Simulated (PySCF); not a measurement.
# RbCl (SMILES [Cl][Rb]) at BHLYP/def2-TZVPP (core potential)

Aim: the vertical ionisation energy of RbCl at BHLYP/def2-TZVPP (core potential), from 2 runs. The job is set up through a Python script.

The results are computed with PySCF 2.14.0.

7 further runs of the same task are left out: 2 that didn't finish, 5 set aside as unsound or not needed. Runs told in other sessions of the task aren't counted.

## (1) Starting point

The species is RbCl (2 atoms), meant as a singlet with charge 0. SMILES: `[Cl][Rb]`. Geometry: a GFN2-xTB relaxation, a rough one for these elements and not checked as a minimum.

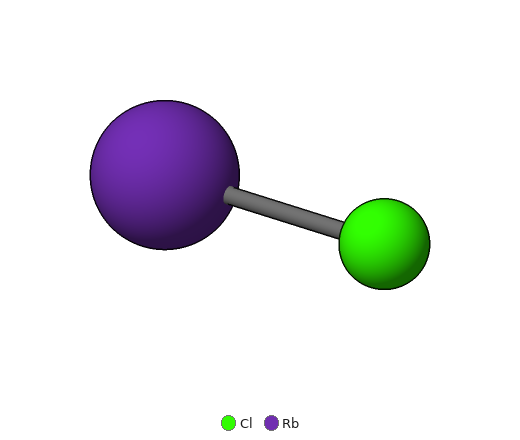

Viewed from a chosen angle; chlorine green, rubidium purple.

## (2) The energy at BHLYP/def2-TZVPP (core potential)

calc.py

```python
from pyscf import gto, dft

system = gto.M(
    atom='''
Cl     0.000000     0.000000     0.000000
Rb     0.000000     0.000000     5.130266
''',
    basis='def2-tzvpp',
    max_memory=1860,
    verbose=3,
    charge=0,
    ecp={'Rb': 'def2-svp'},
    unit='bohr',
    spin=0,
)

mf = dft.RKS(system, xc='bhandhlyp')
mf.conv_tol = 1e-10
mf.grids.level = 5
mf.kernel()
if not mf.converged:
    mf = mf.newton().run(mf.mo_coeff, mf.mo_occ)

etot = mf.e_tot
print('E(%s) = %.9f' % ('BHLYP', etot))
```

Launch:

```bash
$ OMP_NUM_THREADS=1 python calc.py
```

What it wrote:

```text
converged SCF energy = -484.341051767686
E(BHLYP) = -484.341051768
```

Wall time 5.7 s (1 thread of Arm Neoverse V1, shared host); peak memory 0.37 GiB.

## (3) The doublet cation at the same level

start.xyz

```xyz
2

Cl     0.000000     0.000000     0.000000
Rb     0.000000     0.000000     2.714820
```

run.py

```python
from pyscf import gto, dft

mol = gto.M(
    atom='start.xyz',
    basis='def2-tzvpp',
    verbose=4,
    max_memory=1860,
    spin=1,
    charge=1,
    ecp={'Rb': 'def2-svp'},
)

mf = dft.UKS(mol)
mf.xc = 'bhandhlyp'
mf.conv_tol = 1e-10
mf.grids.level = 5
mf.kernel()
if not mf.converged:
    mf = mf.newton().run(mf.mo_coeff, mf.mo_occ)

e_final = mf.e_tot
print('E = %.10f Eh' % e_final)
```

Launch:

```bash
$ OMP_NUM_THREADS=1 python run.py
```

What it wrote:

```text
PySCF version 2.14.0

[INPUT] num. atoms = 2
[INPUT] num. electrons = 25
[INPUT] charge = 1
[INPUT] spin (= nelec alpha-beta = 2S) = 1
[INPUT] symmetry False subgroup None
[INPUT] Mole.unit = angstrom
[INPUT] Symbol           X                Y                Z      unit          X                Y                Z       unit  Magmom
[INPUT]  1 Cl     0.000000000000   0.000000000000   0.000000000000 AA    0.000000000000   0.000000000000   0.000000000000 Bohr   0.0
[INPUT]  2 Rb     0.000000000000   0.000000000000   2.714820000000 AA    0.000000000000   0.000000000000   5.130266277492 Bohr   0.0

nuclear repulsion = 29.8230134118505
number of shells = 28
number of NR pGTOs = 113
number of NR cGTOs = 82
basis = def2-tzvpp
ecp = {'Rb': 'def2-svp'}

******** <class 'pyscf.dft.uks.UKS'> ********
method = UKS
initial guess = minao
damping factor = 0
level_shift factor = 0
DIIS = <class 'pyscf.scf.diis.CDIIS'>
diis_start_cycle = 1
diis_space = 8
diis_damp = 0
SCF conv_tol = 1e-10
SCF conv_tol_grad = None
SCF max_cycles = 50
direct_scf = True
direct_scf_tol = 1e-13
number electrons alpha = 13  beta = 12
XC library pyscf.dft.libxc version 7.0.0
    S. Lehtola, C. Steigemann, M. J.T. Oliveira, and M. A.L. Marques.,  SoftwareX 7, 1–5 (2018)
XC functionals = bhandhlyp
    Defined through Gaussian implementation.
radial grids:
    Treutler-Ahlrichs [JCP 102, 346 (1995); DOI:10.1063/1.469408] (M4) radial grids

becke partition: Becke, JCP 88, 2547 (1988); DOI:10.1063/1.454033
pruning grids: <function nwchem_prune>
grids dens level: 5
symmetrized grids: False
atomic radii adjust function: <function treutler_atomic_radii_adjust>
small_rho_cutoff = 0
Set gradient conv threshold to 1e-05
tot grids = 90376
init E= -481.442661151252
[... the frontier-level lines of each cycle are left out ...]



cycle= 1 E= -484.009330583618  delta_E= -2.57  |g|= 0.208  |ddm|= 1.68
cycle= 2 E= -484.027032664853  delta_E= -0.0177  |g|= 0.0649  |ddm|= 0.355
cycle= 3 E= -484.028822018928  delta_E= -0.00179  |g|= 0.0167  |ddm|= 0.0872
cycle= 4 E= -484.028926660185  delta_E= -0.000105  |g|= 0.00327  |ddm|= 0.0112
cycle= 5 E= -484.028932719789  delta_E= -6.06e-06  |g|= 0.000599  |ddm|= 0.00385
cycle= 6 E= -484.028932984526  delta_E= -2.65e-07  |g|= 0.000106  |ddm|= 0.000834
cycle= 7 E= -484.028932988293  delta_E= -3.77e-09  |g|= 1.92e-05  |ddm|= 8.81e-05
cycle= 8 E= -484.028932988637  delta_E= -3.45e-10  |g|= 3.83e-06  |ddm|= 2.75e-05
cycle= 9 E= -484.028932988658  delta_E= -2.08e-11  |g|= 8.4e-07  |ddm|= 5.34e-06
Extra cycle  E= -484.028932988659  delta_E= -1.14e-12  |g|= 3.58e-07  |ddm|= 1.01e-06
converged SCF energy = -484.028932988659  <S^2> = 0.75458403  2S+1 = 2.0045788
E = -484.0289329887 Eh
```

It took 9 s on 1 thread of Arm Neoverse V1, shared host; peak memory 0.39 GiB.

## (4) What came out

At BHLYP/def2-TZVPP (core potential):

```
                                          quantity          value
                        singlet RbCl: total energy  -484.34105 Eh
                       singlet RbCl: dipole moment        10.36 D
                         singlet RbCl: HOMO energy       -7.17 eV
                         singlet RbCl: LUMO energy       -1.04 eV
                       singlet RbCl: HOMO–LUMO gap        6.14 eV
                      doublet cation: total energy  -484.02893 Eh
doublet cation: HOMO energy (highest over α and β)      -16.03 eV
 doublet cation: LUMO energy (lowest over α and β)       -9.98 eV
                              doublet cation: ⟨S²⟩          0.755
vertical ionisation energy (to the doublet cation)       8.493 eV
```

In words: Removing an electron at fixed nuclei costs 8.49 eV (819 kJ/mol). The negative HOMO energy of the first species, 7.17 eV, lies 1.32 eV below that difference.
